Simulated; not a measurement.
# How far exchange reaches in GdOCl

GdOCl (space group P4/nmm, No. 129), with a = 3.943 Å and c = 6.718 Å. The couplings belong to the antiferromagnetic state, computed with LDA+U (a plane-wave cutoff of 420 eV and 6 × 6 × 2 k-points for the magnetic cell of 12 atoms), with U = 7.8 eV on Gd f; the moments are 6.86 μB on Gd, counted near the atoms alone. They come from small turns of the moments, whose directions were held while everything else could respond. J is defined by E = −Σ J(ij) e(i)·e(j), with unit vectors along the moments and each pair counted twice, so positive values favour parallel moments.

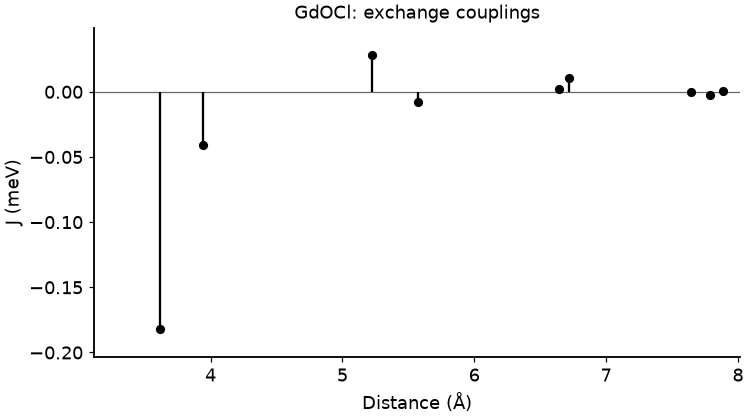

The couplings that matter, and how the neighbours point in this state:

| distance (Å) | parallel neighbours | antiparallel neighbours | J (meV) |
| --- | --- | --- | --- |
| 3.61 | 0 | 4 | −0.18 |
| 3.94 | 4 | 0 | −0.04 |
| 5.22 | 4 | 0 | 0.03 |
| 5.58 | 4 | 0 | −0.01 |
| 6.72 | 0 | 2 | 0.01 |

## Exercises

1. What is the strongest coupling?
2. Add up the couplings of one atom, with a plus sign for parallel and a minus sign for antiparallel neighbours. Which ordering temperature does mean-field theory give?

## Answers

1. The strongest coupling, −0.18 meV, joins Gd–Gd pairs 3.61 Å apart (4 neighbours) and favours antiparallel moments.
2. The sum is 0.62 meV. Mean-field theory for classical spins gives T = 2 × 0.62 meV / (3 k_B) = 4.8 K. Couplings too weak for the table change this by about one percent, and fluctuations bring the real transition of such a model lower.

As a check, the couplings were set against total energies of other collinear orders: the costlier of the two lies 1.45 meV a magnetic atom above this state in self-consistent runs, and 1.42 meV by the couplings. Whether the real crystal orders in this way isn't compared here. The cell is a computed one from the Materials Project, not a measured one.

Run times and hardware (LDA+U, spin-polarised, GdClO, cutoff 420 eV), all on 4 threads of AMD EPYC 7B13 (Zen 3), shared host:

| run | atoms | k-mesh | wall time |
| --- | --- | --- | --- |
| SCF | 6 | 6×6×4 | 6.4 s |
| SCF | 12 | 6×3×4 | 9.7 s |
| SCF, exchange couplings and bands, from a saved state | 12 | 6×6×2 | 3.6 min |

Each time is that of one step. Some steps read the files of earlier runs, which need not all be listed here.
